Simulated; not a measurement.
# Single-point calculation of CoSi

System: CoSi (8 atoms in the cell).
Method: DFT, r2SCAN, plane waves, PAW, Ueff = 8 eV on Co d, no spin polarisation.

The structure derives from an entry of the Crystallography Open Database. Figures and captions count atoms from 1; the log counts them from 0 in places.

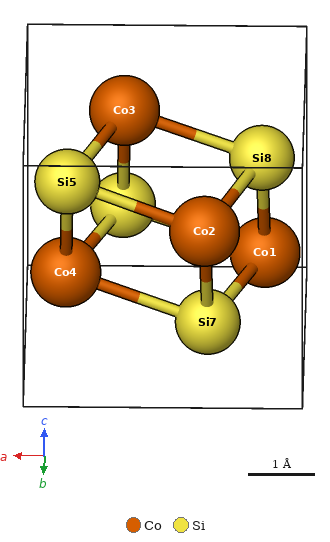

Figure 1. The structure (ball-and-stick view of the cell of the calculation, seen at an oblique angle; atoms are numbered from 1 in the order of the input). An atom can appear more than once, as a periodic image.

### Results in brief

```tsv
quantity	value
outcome	converged
space group (tolerance 0.01 Å)	P2₁3 (198)
electrons treated	84
free energy	−23062.8827 eV
Fermi energy	17.745 eV
gap on the k-point mesh	none (metallic)
pressure	9.63 GPa
largest force (length of the vector)	0.089 eV/Å
hardware	2 threads of Intel Xeon @ 2.50GHz (Skylake/Cascade Lake), 189 GiB of memory available, shared host
wall time	55 s (CPU time 1.7 min)
peak memory	0.71 GiB
```

### Notes

Settings chosen away from the usual ones: hamiltonian.hubbard set to {"sites": [{"species": "Co", "l": "d", "u_eff": 8.0}], "double_counting": "fll"}; scf.occupations.method set to cold (from gaussian); scf.occupations.width set to 0.01 (from 0.1). The run has no spin polarisation, so a magnetic state may lie lower. The cell is under a pressure of 9.6 GPa at this level, so it is not at its equilibrium volume.

### Input file
```yaml
crystal:
  lattice:
    - [4.2935827318, 0.0, 0.0]
    - [0.0, 4.2935827318, 0.0]
    - [0.0, 0.0, 4.2935827318]
  atoms:
    - { symbol: Co, position: [0.1472987421, 0.1472987421, 0.1472987421] }
    - { symbol: Co, position: [0.3527012579, 0.8527012579, 0.6472987421] }
    - { symbol: Co, position: [0.6472987421, 0.3527012579, 0.8527012579] }
    - { symbol: Co, position: [0.8527012579, 0.6472987421, 0.3527012579] }
    - { symbol: Si, position: [0.84426823, 0.84426823, 0.84426823] }
    - { symbol: Si, position: [0.65573177, 0.15573177, 0.34426823] }
    - { symbol: Si, position: [0.34426823, 0.65573177, 0.15573177] }
    - { symbol: Si, position: [0.15573177, 0.34426823, 0.65573177] }
basis:
  ecutwfc: 500
kpoints:
  mp_grid: { grid: [8, 8, 8] }
hamiltonian:
  xc: r2scan
  hubbard: { sites: [{ species: Co, l: d, u_eff: 8.0 }], double_counting: fll }
scf:
  occupations: { method: cold, width: 0.01 }
output:
  forces: true
  eigenvalues: true
  stress: true
```

Run as:
```bash
dft run input.yaml --threads 2 --pin off --max-ram 5120MiB --backend cpu --events-out ev --progress --plain --runs-dir out
```

### Log
```
Co: projections on atomic orbitals take those of the free atom [Ne] 3s2 3p6 3d7 4s2, of charge +0.00 (hamiltonian.pseudopotentials.projection_atoms); the dataset's partial waves leave at most 1.4e-6 of an orbital's norm unspanned inside its sphere
Si: projections on atomic orbitals take those of the free atom [Ne] 3s2 3p2, of charge +0.00 (hamiltonian.pseudopotentials.projection_atoms); the dataset's partial waves leave at most 6.1e-8 of an orbital's norm unspanned inside its sphere
Engine: dft, x86_64-unknown-linux-gnu
Pseudopotentials: kind: paw
Pseudopotential: Co, paw, valence charge 17, recommended cutoff 500 eV (meta_gga), Co.paw
Pseudopotential: Si, paw, valence charge 4, recommended cutoff 500 eV (meta_gga), Si.paw
Functional definition: r2SCAN
  parameter k0 = 0.174
  parameter k1 = 0.065
  parameter a1 = 4.9479
  exchange = r2scan_x(k0 = k0, k1 = k1, a1 = a1)
  correlation = r2scan_c
Crystal: 8 atoms, lattice volume = 79.152 Å³
Basis set: ecut = 500 eV, 2007 PW (Γ), exchange–correlation on 128×128×128 points (64 copies of the dense FFT grid, shifted against one another)
Bands: 51, of which v1, the nominal top of the filled ones, is band 42 counted from 1 (41 counted from 0)
Symmetry: 12 space group operations
Space group: P213 (ITA 198), of the structure as read, at distance tolerance 4.3e-5 Å
k-points: 45 of 512 (time reversal used)
Non-local potential: Co, projectors of the file, l = 0: 3, l = 1: 2, l = 2: 3, l = 3: 1
Non-local potential: Si, projectors of the file, l = 0: 2, l = 1: 2, l = 2: 2
PAW form: soft (Blöchl's): semilocal exchange-correlation on the pseudo side does not see the compensation charge
PAW frozen core: Co, regenerated for the run's functional (the file was generated under x = pbe(κ = 0.804, μ = 0.2195149727645171), c = pbe(β = 0.06672455060314922))
PAW frozen core: Si, regenerated for the run's functional (the file was generated under x = pbe(κ = 0.804, μ = 0.2195149727645171), c = pbe(β = 0.06672455060314922))
PAW one-centre angular grid: Co, 590 points (default); XC on 160 Gauss nodes
PAW one-centre angular grid: Si, 302 points (default); XC on 160 Gauss nodes
Initial density: superposition of atomic densities (chi_scale 0.1, normalization cell, long waves of neutral atoms under a Hubbard term (reshape's long-wave potential 0.00 eV rms, cloud 2.37 Å wide))
Initial wavefunctions: pseudopotential atomic-orbital guess
Functional: x = r2scan, c = r2scan; τ floored in thin density (d = 2e-4 eV/Å³)
SCF iter   1: F=—  HF=-23063.674750 eV  |F-HF|=—  |Δ(HF+E_count)|=         —  Δρ=1.85e-1  dr2=2.59e1  dr2_τ=4.44e-1  ethr=3.10e-3  ⟨swp⟩=6.6  Hψ=8913  notcnv=0
preconditioner: auto → Resta (q_TF=auto, 2.755 Å⁻¹)  ε∞=13.1  [insulator: Δε(μ)=0.040 eV  Ē_g=8.656 eV  σ=0.010 eV  W_gap=0.60  n_scr=26 (ndim 8)  ℏωp=30.1 eV  f_vac=0.000  D(μ)=7.08/eV (n_scr^D=80)  ε∞_Penn≈13.1]
SCF iter   2: F=—  HF=-23064.275738 eV  |F-HF|=—  |Δ(HF+E_count)|=   6.01e-1  S|Δr|=    0.00e0  Δρ=1.21e-1  dr2=4.75e0  dr2_τ=7.26e-2  ethr=3.10e-3  ⟨swp⟩=3.1  Hψ=5166  notcnv=0  defer=138
preconditioner: auto → Kerker (q_TF=auto, 2.755 Å⁻¹)  [metal: Δε(μ)=0.005 eV  Ē_g=8.431 eV  σ=0.010 eV  W_gap=0.31  n_scr=26 (ndim 8)  ℏωp=30.1 eV  f_vac=0.000  D(μ)=6.65/eV (n_scr^D=80)]
SCF iter   3: F=—  HF=-23063.266428 eV  |F-HF|=—  |Δ(HF+E_count)|=    1.01e0  S|Δr|=    0.00e0  Δρ=5.23e-2  dr2=3.10e0  dr2_τ=2.38e-2  ethr=3.10e-3  ⟨swp⟩=3.0  Hψ=5055  notcnv=0  defer=135
SCF iter   4: F=—  HF=-23062.934190 eV  |F-HF|=—  |Δ(HF+E_count)|=   3.32e-1  S|Δr|=    0.00e0  Δρ=1.72e-2  dr2=3.40e-1  dr2_τ=3.07e-3  ethr=3.10e-3  ⟨swp⟩=2.4  Hψ=3272  notcnv=0  defer=135
SCF iter   5: F=—  HF=-23062.899711 eV  |F-HF|=—  |Δ(HF+E_count)|=   3.45e-2  S|Δr|=    0.00e0  Δρ=1.27e-2  dr2=6.40e-2  dr2_τ=1.95e-3  ethr=4.05e-4  ⟨swp⟩=2.8  Hψ=3928  notcnv=0  defer=135
SCF iter   6: F=—  HF=-23062.883174 eV  |F-HF|=—  |Δ(HF+E_count)|=   1.65e-2  S|Δr|=    0.00e0  Δρ=1.77e-3  dr2=3.65e-3  dr2_τ=1.31e-4  ethr=7.62e-5  ⟨swp⟩=2.3  Hψ=3686  notcnv=0  defer=135
SCF iter   7: F=—  HF=-23062.882605 eV  |F-HF|=—  |Δ(HF+E_count)|=   5.69e-4  S|Δr|=    0.00e0  Δρ=4.77e-4  dr2=1.15e-4  dr2_τ=1.46e-6  ethr=4.35e-6  ⟨swp⟩=2.0  Hψ=3601  notcnv=0  defer=135
SCF iter   8: F=—  HF=-23062.882645 eV  |F-HF|=—  |Δ(HF+E_count)|=   3.95e-5  S|Δr|=    0.00e0  Δρ=2.40e-4  dr2=2.78e-5  dr2_τ=4.35e-7  ethr=1.36e-7  ⟨swp⟩=2.0  Hψ=3868  notcnv=0  defer=135
SCF iter   9: F=—  HF=-23062.882666 eV  |F-HF|=—  |Δ(HF+E_count)|=   2.13e-5  S|Δr|=    0.00e0  Δρ=9.67e-6  dr2=5.54e-8  dr2_τ=6.43e-9  ethr=1.19e-10  ⟨swp⟩=11.1  Hψ=12995  notcnv=0
SCF iter  10: F=-23062.882666 eV  HF=-23062.882666 eV  |F-HF|=8.42e-9  |Δ(HF+E_count)|=   1.83e-8  S|Δr|=    0.00e0  Δρ=5.17e-6  dr2=1.83e-8  dr2_τ=1.15e-10  ethr=6.60e-11  ⟨swp⟩=2.4  Hψ=7778  notcnv=0
SCF 1 converged in 10 iterations: F = -23062.882666 eV  dr2 = 1.83e-8
  greatest PAW one-centre occupation: 1.004 electrons in one spin orbital (limit 2), on the Co atom at site 3 (counted from 0), in its partial waves of l = 1
```

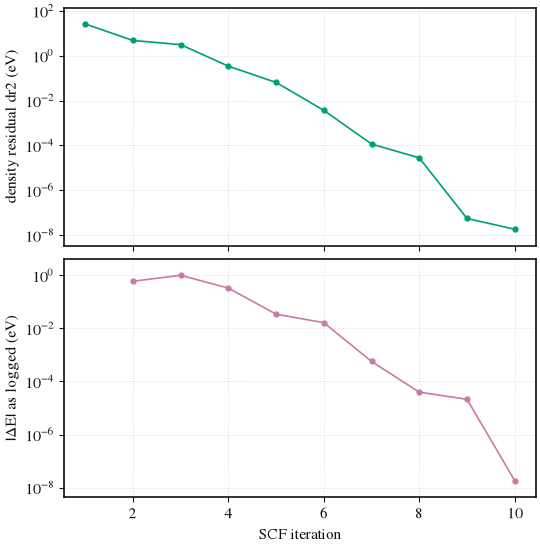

Figure 2. Convergence of the self-consistent field: density residual dr2 and size of the energy change against the SCF iteration. The residual falls at every step.

```
SCF converged after 10 iterations
Stability not checked: this state was not tested for a lower state beside it, because cold or Methfessel-Paxton smearing, or corrected tetrahedra, fill the levels in a way that the test cannot read (fill_not_monotonic; see scf.lower_state_search)
Free energy (F): -23062.882666 eV
Harris-Foulkes:  -23062.882666 eV  (|F-HF|=8.42e-9)
Internal energy: -23062.882594 eV  (E = F + TS)
E sigma→0 (E₀):  -23062.882642 eV
Entropy (-TS):   -0.000072 eV (-0.009 meV/atom)
Fermi energy:    17.744746 eV
--- Per-component energies (eV) ---
  E_band       = -898.026939
  E_kinetic    = 2044.711908
  E_local      = -13876.620957  (includes V_loc(G=0)·N_el)
  E_nonlocal   = 1972.179800
  E_hartree    = 6124.895548
  E_xc         = -852.967967
  E_vxc        = -1147.396720  (∫ρ·V_xc dr)
  E_hubbard    = 22.029359  (on-site DFT+U / exact-exchange correction)
  E_vhub       = -89.402714  (the Hubbard potential's part of the band-sum identity)
  E_paw        = -8217.622321  (= ΣΔE_a)
  E_vpaw       = -2121.593025  (= ΣTr[D̂ρ^β])
  E_aug_tail   = 0.000152  (compensation charges beyond the density's cutoff)
  E_vtau       = 70.322035  (kinetic-family band-sum trace: ∫τ·v_τ [+ j·A + Jᵃ·Aᵃ] dr)
  E_ewald      = -10278.001560
  E_core_change = -1.486557  (= ΣΔE_core)
  E_smearing   = -0.000072  (= −TS)
  E_closure    = 0.000000  (closes the sum)
  Σ components = -23062.882666   (vs F -23062.882666, Δ=0.00e0)
--- Forces (eV/Å), atoms counted from 1 ---
  atom   1  Co    -0.05128576    -0.05128576    -0.05128576
  atom   2  Co     0.05128576     0.05128576    -0.05128576
  atom   3  Co    -0.05128576     0.05128576     0.05128576
  atom   4  Co     0.05128576    -0.05128576     0.05128576
  atom   5  Si    -0.02985924    -0.02985924    -0.02985924
  atom   6  Si     0.02985924     0.02985924    -0.02985924
  atom   7  Si    -0.02985924     0.02985924     0.02985924
  atom   8  Si     0.02985924    -0.02985924     0.02985924
  max |Σ_I F_I| component: 1.53e-16 eV/Å
--- Stress (GPa, compression-positive) ---
        9.633053      -0.000000       0.000000
       -0.000000       9.633053      -0.000000
        0.000000       0.000000       9.633053
  P = ⅓ Tr σ = 9.6331 GPa (96.331 kbar)
--- Band table (eV; the first three rows and the last of 45) ---
  k-point 0: bands = ["-78.2036", "-78.1849", "-78.1849", "-78.1849", "-40.2556", "-40.2556", "-40.2556", "-40.1877", "-40.1631", "-40.1631", "-40.1631", "-40.1055", "-40.1055", "-40.0809", "-40.0809", "-40.0809", "3.1221", "8.7637", "8.7637", "8.7637", "11.8168", "11.8168", "11.8168", "12.8425", "12.8425", "12.8425", "13.5176", "13.9756", "13.9756", "14.1950", "14.1950", "14.1950", "14.8664", "14.8664", "14.8664", "16.1899", "16.1899", "16.2570", "16.2570", "16.2570", "17.6564", "17.6564", "17.6564", "21.2910", "21.2910", "21.2910", "21.6527", "21.6527", "22.4577", "22.4577", "22.4577"]
  k-point 1: bands = ["-78.2031", "-78.1871", "-78.1848", "-78.1836", "-40.2617", "-40.2565", "-40.2472", "-40.1897", "-40.1727", "-40.1654", "-40.1510", "-40.1050", "-40.1031", "-40.0832", "-40.0826", "-40.0797", "3.2525", "8.0154", "8.8258", "9.3538", "11.3045", "11.8897", "12.2187", "12.4142", "12.6735", "13.3803", "13.5631", "13.9117", "14.0206", "14.1310", "14.2175", "14.2318", "14.7888", "14.8670", "15.0174", "15.9649", "16.0473", "16.1617", "16.2512", "16.6277", "17.4204", "17.6102", "18.1124", "20.6763", "20.7884", "21.1073", "21.2814", "22.0361", "22.6884", "22.7261", "23.0301"]
  k-point 2: bands = ["-78.2015", "-78.1900", "-78.1843", "-78.1830", "-40.2652", "-40.2589", "-40.2370", "-40.1954", "-40.1788", "-40.1706", "-40.1377", "-40.1039", "-40.0975", "-40.0871", "-40.0861", "-40.0798", "3.6381", "7.0791", "9.0076", "9.8568", "10.8415", "11.9806", "12.0861", "12.4362", "12.6281", "13.4413", "13.8190", "13.8368", "14.0385", "14.1493", "14.2477", "14.3270", "14.7887", "14.8769", "15.1266", "15.6606", "15.8190", "16.0554", "16.3398", "16.7552", "17.2318", "17.4727", "18.8101", "20.0775", "20.2516", "20.5227", "21.1467", "22.4619", "22.9604", "23.0523", "23.8667"]
  k-point 44: bands = ["-78.1898", "-78.1898", "-78.1898", "-78.1898", "-40.2465", "-40.2465", "-40.2465", "-40.2465", "-40.1489", "-40.1489", "-40.1489", "-40.1489", "-40.0795", "-40.0795", "-40.0795", "-40.0795", "7.6502", "7.6502", "7.6502", "7.6502", "10.5306", "10.5306", "10.5306", "10.5306", "13.6304", "13.6304", "13.6304", "13.6304", "13.7062", "13.7062", "13.7062", "13.7062", "15.6267", "15.6267", "15.6267", "15.6267", "15.7015", "15.7015", "15.7015", "15.7015", "17.4670", "17.4670", "17.4670", "17.4670", "24.7779", "24.7779", "24.7779", "24.7779", "24.9292", "24.9292", "24.9292"]
Occupation matrices written to [file]
```

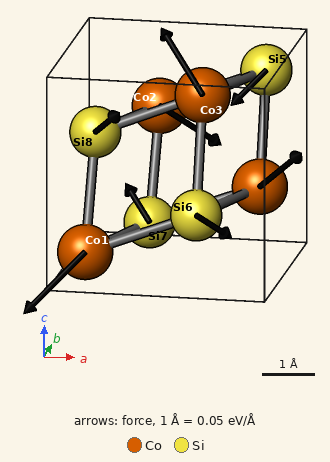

Figure 3. Forces on the atoms as black arrows (ball-and-stick view of the cell of the calculation, seen slightly off an axis; atoms are numbered from 1 in the order of the input). The largest act on all 4 Co atoms (0.09 eV/Å); all 4 Si atoms (0.05 eV/Å). The geometry is not a stationary point of this energy.
